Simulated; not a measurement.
Geometry relaxation, with input and output: Si4C4Cl (part 1 of 3)

- system: Si4C4Cl (slab, 9 atoms in the cell)
- method: DFT PBE, scalar-relativistic, plane waves, PAW, PAW set soft_1, spin-polarised

The structure derives from an entry of the Crystallography Open Database. The input holds or restrains some coordinates. Forces given for the steps count only the free coordinates.

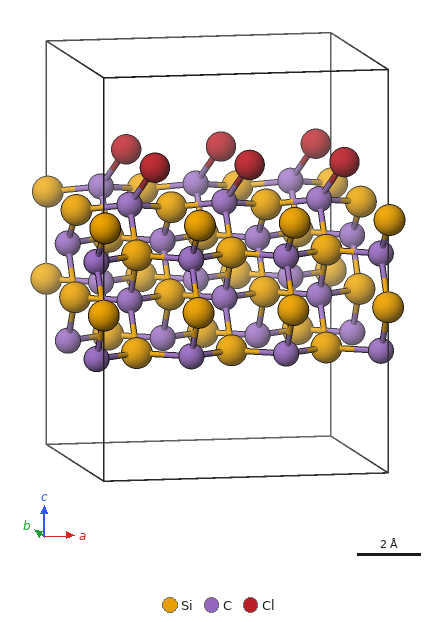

The starting structure (ball-and-stick view of the 3 × 2 repeat of the cell, with the vacuum cut short, seen slightly off an axis). An atom can appear more than once, as a periodic image.

Results in brief

- outcome: converged under the restraints of the input
- electrons treated: 39
- free energy: −4622.6499 eV
- work function, top face: 5.48 eV
- work function, bottom face: 4.98 eV
- Fermi energy: 0.419 eV
- gap on the k-point mesh: none (metallic)
- net moment of the cell: 0.53 μB
- integrated absolute moment: 0.60 μB
- final volume: 273.05 Å³
- work function (upper face): 5.48 eV
- largest force (length of the vector) at the end, held atoms and coordinates included: 3.124 eV/Å
- hardware: 2 threads of AMD EPYC (Zen 5), 32 GiB of memory available, shared host
- wall time: 52 s (CPU time 1.7 min)
- peak memory: 0.82 GiB

Warnings of the run: the exchange-correlation potential is rough where the density is thin.

The input
```yaml
crystal:
  lattice:
    - [3.0967389835, 0.0, 0.0]
    - [0.0, 4.3794502696, 0.0]
    - [0.0, 0.0, 20.1332068409]
  atoms:
    - { symbol: Si, position: [0.5, 0.5, 0.1986767449] }
    - { symbol: C, position: [0.0, 0.25, 0.1986767449] }
    - { symbol: Si, position: [0.0, 0.0, 0.2755829975] }
    - { symbol: C, position: [0.5, 0.75, 0.2755829975] }
    - { symbol: Si, position: [0.5, 0.4971399929, 0.3554907356] }
    - { symbol: C, position: [0.0, 0.2559423736, 0.3541649052] }
    - { symbol: Si, position: [0.0, 0.9498903522, 0.4168952508] }
    - { symbol: C, position: [0.5, 0.7547379257, 0.4288043583] }
    - { symbol: Cl, position: [0.6666666667, 1.4214045924, 0.4972516843], spin: 1.0 }
basis:
  ecutwfc: 420
kpoints:
  mp_grid: { grid: [9, 6, 1] }
hamiltonian:
  xc: pbe
  pseudopotentials: { kind: paw, paw: { folder: soft_1 } }
scf:
  occupations: { method: gaussian, width: 0.05 }
output:
  forces: true
  eigenvalues: true
  populations: true
  write_density: true
  write_potential: true
  elf: true
  volumetric_format: npy
magnetization:
  spin_polarized: true
relax:
  adjacent_minimum: "off"
  f_tol: 0.025
  max_steps: 16
  constraints: [{ sites: [0, 1, 2, 3, 4, 5, 6, 7] }, { sites: [8], fix: xy }]
efield:
  axis: 3
  dipole_correction: true
  ramp_width: 0.04
```

Launch command:
```bash
dft run input.yaml --threads 2 --pin off --max-ram 6144MiB --backend cpu --events-out ev --progress --plain --runs-dir out
```

The program's output
```
Engine: dft, x86_64-unknown-linux-gnu
Pseudopotentials: kind: paw
Pseudopotential: Si, paw, valence charge 4, recommended cutoff 420 eV (normal), [file]
Pseudopotential: C, paw, valence charge 4, recommended cutoff 420 eV (normal), [file]
Pseudopotential: Cl, paw, valence charge 7, recommended cutoff 420 eV (normal), [file]
Functional definition: PBE
  parameter kappa = 0.804
  parameter beta = 0.06672455060314922
  exchange = pbe_x(kappa = kappa, mu = beta*pi^2/3)
  correlation = pbe_c(beta = beta)
Crystal: 9 atoms, lattice volume = 273.047 Å³
Basis set: ecut = 420 eV, 5299 PW (Γ), exchange–correlation on 48×60×270 points (8 copies of the dense FFT grid, shifted against one another)
Bands: 29, of which v1, the nominal top of the filled ones, is band 20 counted from 1 (19 counted from 0)
Symmetry: 1 space group operations
k-points: 28 of 54 (time reversal used)
Non-local potential: Si, projectors of the file, l = 0: 2, l = 1: 2, l = 2: 1
Non-local potential: C, projectors of the file, l = 0: 2, l = 1: 2, l = 2: 1
Non-local potential: Cl, projectors of the file, l = 0: 2, l = 1: 2, l = 2: 1
PAW form: soft (Blöchl's): semilocal exchange-correlation on the pseudo side does not see the compensation charge
PAW one-centre angular grid: Si, 110 points (default); XC on 64 Gauss nodes
PAW one-centre angular grid: C, 110 points (default); XC on 64 Gauss nodes
PAW one-centre angular grid: Cl, 110 points (default); XC on 64 Gauss nodes
Initial density: superposition of atomic densities (neutral atoms: chi_scale 0, normalization atom)
Starting moments: Σ|m| = 1 μB on 1 of 9 sites
Initial wavefunctions: pseudopotential atomic-orbital guess
Functional: x = pbe(κ = 0.804, μ = 0.2195149727645171), c = pbe(β = 0.06672455060314922)
SCF iter   1: F=—  HF=-4630.563563 eV  |F-HF|=—  |Δ(HF+E_count)|=         —  Δρ=4.35e-2 (↑4.35e-2 ↓4.26e-2)  dr2=2.99e1  dr2_m=1.21e-1  M=0.593 μB ∫|m|=0.620 μB  β_m=0.30  ethr=3.10e-3  p=-0.000 e·Å  D=-5.76e-8 V/Å  ΔV_dip=0.00 eV  dr2_dipole=1.64e-1  V_vac-E_F(+/−)=6.58/6.58 eV  ⟨swp⟩=10.1  Hψ=11845  notcnv=0  defer=46
efield: sawtooth ramp at fractional position 0.8280 (placed from the atoms, in the widest stretch of the axis that holds none; the zero of the levels goes with the place), width 0.0400; the density the first Hamiltonian is built on has a dipole p = -0.000 e·Å; the dipole correction subtracts the counter field D = -5.76e-8 V/Å, which shifts the + side's vacuum level by +0.00 eV against the − side's; the planar-averaged density in the ramp window peaks in size at 5.1e-8 e/Å³
preconditioner: auto → LDOS  [metal: Δε(μ)=0.006 eV  Ē_g=11.635 eV  σ=0.050 eV  W_gap=0.07  n_scr=30 (ndim 8)  ℏωp=14.0 eV  f_vac=0.527  D(μ)=3.90/eV (n_scr^D=20)]
spin=Collinear: LDOS preconditioning applied to the charge; magnetization (m = ρ↑ − ρ↓) channel mixes plain (no charge-response kernel on spin).
SCF iter   2: F=—  HF=-4625.396333 eV  |F-HF|=—  |Δ(HF+E_count)|=    5.17e0  Δρ=2.64e-2 (↑2.64e-2 ↓2.50e-2)  dr2=1.18e1  dr2_m=7.51e-2  M=0.549 μB ∫|m|=0.568 μB  β_m=0.30  ethr=3.10e-3  p=-0.027 e·Å  D=-1.81e-2 V/Å  ΔV_dip=0.36 eV  dr2_dipole=1.25e-1  V_vac-E_F(+/−)=6.31/5.95 eV  ⟨swp⟩=3.1  Hψ=3690  notcnv=0  defer=235  κ⁻¹=1.0e0(r=1)
SCF iter   3: F=—  HF=-4622.896009 eV  |F-HF|=—  |Δ(HF+E_count)|=    2.50e0  Δρ=1.29e-2 (↑1.29e-2 ↓1.01e-2)  dr2=1.90e0  dr2_m=5.20e-2  M=0.457 μB ∫|m|=0.477 μB  β_m=0.30  ethr=3.10e-3  p=-0.054 e·Å  D=-3.57e-2 V/Å  ΔV_dip=0.72 eV  dr2_dipole=1.55e-2  V_vac-E_F(+/−)=5.75/5.03 eV  ⟨swp⟩=4.4  Hψ=4070  notcnv=0  defer=245  κ⁻¹=2.0e-2(r=2)
SCF iter   4: F=—  HF=-4622.657689 eV  |F-HF|=—  |Δ(HF+E_count)|=   2.38e-1  Δρ=8.45e-3 (↑8.45e-3 ↓5.69e-3)  dr2=6.43e-1  dr2_m=3.24e-2  M=0.442 μB ∫|m|=0.459 μB  β_m=0.30  ethr=3.10e-3  p=-0.042 e·Å  D=-2.80e-2 V/Å  ΔV_dip=0.56 eV  dr2_dipole=1.97e-2  V_vac-E_F(+/−)=5.42/4.86 eV  ⟨swp⟩=2.4  Hψ=2402  notcnv=0  defer=246  κ⁻¹=6.8e-3(r=3)
SCF iter   5: F=—  HF=-4622.617535 eV  |F-HF|=—  |Δ(HF+E_count)|=   4.02e-2  Δρ=6.07e-3 (↑6.07e-3 ↓3.89e-3)  dr2=2.50e-1  dr2_m=2.09e-2  M=0.414 μB ∫|m|=0.431 μB  β_m=0.30  ethr=1.65e-3  p=-0.030 e·Å  D=-2.01e-2 V/Å  ΔV_dip=0.40 eV  dr2_dipole=1.57e-2  V_vac-E_F(+/−)=5.16/4.76 eV  ⟨swp⟩=3.0  Hψ=2428  notcnv=0  defer=251  κ⁻¹=8.6e-4(r=4)
SCF iter   6: F=—  HF=-4622.594523 eV  |F-HF|=—  |Δ(HF+E_count)|=   2.30e-2  Δρ=3.60e-3 (↑3.60e-3 ↓1.98e-3)  dr2=7.10e-2  dr2_m=1.27e-2  M=0.415 μB ∫|m|=0.431 μB  β_m=0.30  ethr=6.40e-4  p=-0.012 e·Å  D=-7.91e-3 V/Å  ΔV_dip=0.16 eV  dr2_dipole=6.69e-3  V_vac-E_F(+/−)=5.05/4.89 eV  ⟨swp⟩=3.0  Hψ=2824  notcnv=0  defer=253  κ⁻¹=8.8e-5(r=5)
SCF iter   7: F=—  HF=-4622.589433 eV  |F-HF|=—  |Δ(HF+E_count)|=   5.09e-3  Δρ=2.44e-3 (↑2.44e-3 ↓1.93e-3)  dr2=2.29e-2  dr2_m=8.14e-3  M=0.407 μB ∫|m|=0.424 μB  β_m=1.20  ethr=1.82e-4  p=-0.002 e·Å  D=-1.59e-3 V/Å  ΔV_dip=0.03 eV  dr2_dipole=1.92e-3  V_vac-E_F(+/−)=4.89/4.85 eV  ⟨swp⟩=3.5  Hψ=2750  notcnv=0  defer=249
Mixer restart at iter 7: flushing history
spin-set hold released at iteration 7 (site moments contracting): the magnetisation degrees of freedom join the quasi-Newton model from the next iteration; the mixer history was flushed
SCF iter   8: F=—  HF=-4622.598358 eV  |F-HF|=—  |Δ(HF+E_count)|=   8.92e-3  Δρ=1.14e-3 (↑1.14e-3 ↓9.28e-4)  dr2=1.86e-2  dr2_m=4.66e-4  M=0.395 μB ∫|m|=0.425 μB  β_m=0.35  ethr=5.88e-5  p=-0.002 e·Å  D=-1.21e-3 V/Å  ΔV_dip=0.02 eV  dr2_dipole=4.31e-3  V_vac-E_F(+/−)=4.88/4.86 eV  ⟨swp⟩=2.9  Hψ=2740  notcnv=0  defer=248
density mixer auto → msr1: a metal under ldos (density of states about μ 0.84 of a free-electron gas's, 30 screened modes)
SCF iter   9: F=—  HF=-4622.597903 eV  |F-HF|=—  |Δ(HF+E_count)|=   4.54e-4  Δρ=8.58e-4 (↑8.58e-4 ↓6.68e-4)  dr2=1.03e-2  dr2_m=3.12e-4  M=0.395 μB ∫|m|=0.431 μB  β_m=0.68  ethr=4.76e-5  p=-0.000 e·Å  D=-2.57e-4 V/Å  ΔV_dip=0.01 eV  dr2_dipole=2.57e-3  V_vac-E_F(+/−)=4.88/4.87 eV  ⟨swp⟩=1.1  Hψ=1533  notcnv=0  defer=244
SCF iter  10: F=—  HF=-4622.598379 eV  |F-HF|=—  |Δ(HF+E_count)|=   4.76e-4  Δρ=3.07e-4 (↑3.07e-4 ↓1.95e-4)  dr2=1.24e-3  dr2_m=7.87e-5  M=0.397 μB ∫|m|=0.451 μB  β_m=0.81  ethr=2.64e-5  p=0.002 e·Å  D=1.65e-3 V/Å  ΔV_dip=-0.03 eV  dr2_dipole=4.31e-4  V_vac-E_F(+/−)=4.87/4.90 eV  ⟨swp⟩=2.9  Hψ=2529  notcnv=0  defer=244
SCF iter  11: F=—  HF=-4622.598582 eV  |F-HF|=—  |Δ(HF+E_count)|=   2.02e-4  Δρ=1.42e-4 (↑1.42e-4 ↓1.27e-4)  dr2=3.75e-4  dr2_m=2.45e-5  M=0.398 μB ∫|m|=0.463 μB  β_m=0.85  ethr=3.17e-6  p=0.004 e·Å  D=2.74e-3 V/Å  ΔV_dip=-0.06 eV  dr2_dipole=1.16e-4  V_vac-E_F(+/−)=4.86/4.91 eV  ⟨swp⟩=2.8  Hψ=2429  notcnv=0  defer=244
SCF iter  12: F=—  HF=-4622.598658 eV  |F-HF|=—  |Δ(HF+E_count)|=   7.64e-5  Δρ=8.85e-5 (↑8.85e-5 ↓5.90e-5)  dr2=7.21e-5  dr2_m=4.58e-6  M=0.399 μB ∫|m|=0.475 μB  β_m=0.75  ethr=9.61e-7  p=0.005 e·Å  D=3.25e-3 V/Å  ΔV_dip=-0.07 eV  dr2_dipole=3.41e-6  V_vac-E_F(+/−)=4.85/4.91 eV  ⟨swp⟩=2.0  Hψ=2256  notcnv=0  defer=244
SCF iter  13: F=—  HF=-4622.598659 eV  |F-HF|=—  |Δ(HF+E_count)|=   1.05e-6  Δρ=3.51e-5 (↑3.16e-5 ↓3.51e-5)  dr2=6.71e-6  dr2_m=1.58e-6  M=0.400 μB ∫|m|=0.478 μB  β_m=0.82  ethr=4.01e-8  p=0.005 e·Å  D=3.64e-3 V/Å  ΔV_dip=-0.07 eV  dr2_dipole=1.17e-7  V_vac-E_F(+/−)=4.85/4.92 eV  ⟨swp⟩=26.9  Hψ=22028  notcnv=0
SCF iter  14: F=—  HF=-4622.598664 eV  |F-HF|=—  |Δ(HF+E_count)|=   5.26e-6  Δρ=2.13e-5 (↑2.13e-5 ↓1.35e-5)  dr2=1.22e-6  dr2_m=5.61e-7  M=0.400 μB ∫|m|=0.481 μB  β_m=0.91  ethr=1.72e-8  p=0.006 e·Å  D=3.65e-3 V/Å  ΔV_dip=-0.07 eV  dr2_dipole=1.07e-7  V_vac-E_F(+/−)=4.84/4.92 eV  ⟨swp⟩=16.7  Hψ=15860  notcnv=0
SCF iter  15: F=—  HF=-4622.598667 eV  |F-HF|=—  |Δ(HF+E_count)|=   2.93e-6  Δρ=6.80e-6 (↑6.58e-6 ↓6.80e-6)  dr2=4.17e-7  dr2_m=5.52e-8  M=0.401 μB ∫|m|=0.484 μB  β_m=0.84  ethr=3.12e-9  p=0.006 e·Å  D=3.74e-3 V/Å  ΔV_dip=-0.08 eV  dr2_dipole=2.48e-8  V_vac-E_F(+/−)=4.84/4.92 eV  ⟨swp⟩=16.5  Hψ=15702  notcnv=0
SCF iter  16: F=—  HF=-4622.598667 eV  |F-HF|=—  |Δ(HF+E_count)|=   2.82e-7  Δρ=2.80e-6 (↑2.80e-6 ↓2.40e-6)  dr2=6.25e-8  dr2_m=1.15e-8  M=0.401 μB ∫|m|=0.484 μB  β_m=0.84  ethr=1.07e-9  p=0.006 e·Å  D=3.73e-3 V/Å  ΔV_dip=-0.08 eV  dr2_dipole=1.17e-9  V_vac-E_F(+/−)=4.84/4.92 eV  ⟨swp⟩=13.9  Hψ=13855  notcnv=0
SCF iter  17: F=-4622.598668 eV  HF=-4622.598668 eV  |F-HF|=3.10e-9  |Δ(HF+E_count)|=   7.21e-8  Δρ=1.40e-6 (↑1.40e-6 ↓1.24e-6)  dr2=1.90e-8  dr2_m=2.38e-9  M=0.402 μB ∫|m|=0.485 μB  ethr=1.60e-10  p=0.006 e·Å  D=3.74e-3 V/Å  ΔV_dip=-0.08 eV  dr2_dipole=5.00e-10  V_vac-E_F(+/−)=4.84/4.92 eV  ⟨swp⟩=12.6  Hψ=12453  notcnv=0
SCF 1 converged in 17 iterations: F = -4622.598668 eV  dr2 = 1.90e-8
  greatest PAW one-centre occupation: 0.917 electrons in one spin orbital (limit 2), on the Cl atom at site 8 (counted from 0), in its partial waves of l = 0
relax step   1: F+E_penalty+E_count = -4622.59866753 eV  Δ(F+E_penalty+E_count) = +0.000e0 eV  max|allowed force component| = 6.711e-1 eV/Å  Δτ_max = 0.0000 Å  (17 SCF iters, dr2 threshold 1.56e-5 eV, accepted)
Initial density: handed on by an earlier stage of this run
Starting moments: Σ|m| = 1 μB on 1 of 9 sites; this step starts from the density that it was given
Initial wavefunctions: those handed on with the density
iter 1 solved again at ethr=3.94e-4 eV; its pass at ethr=3.10e-3 eV (dr2=1.54e-1 eV) is discarded
```
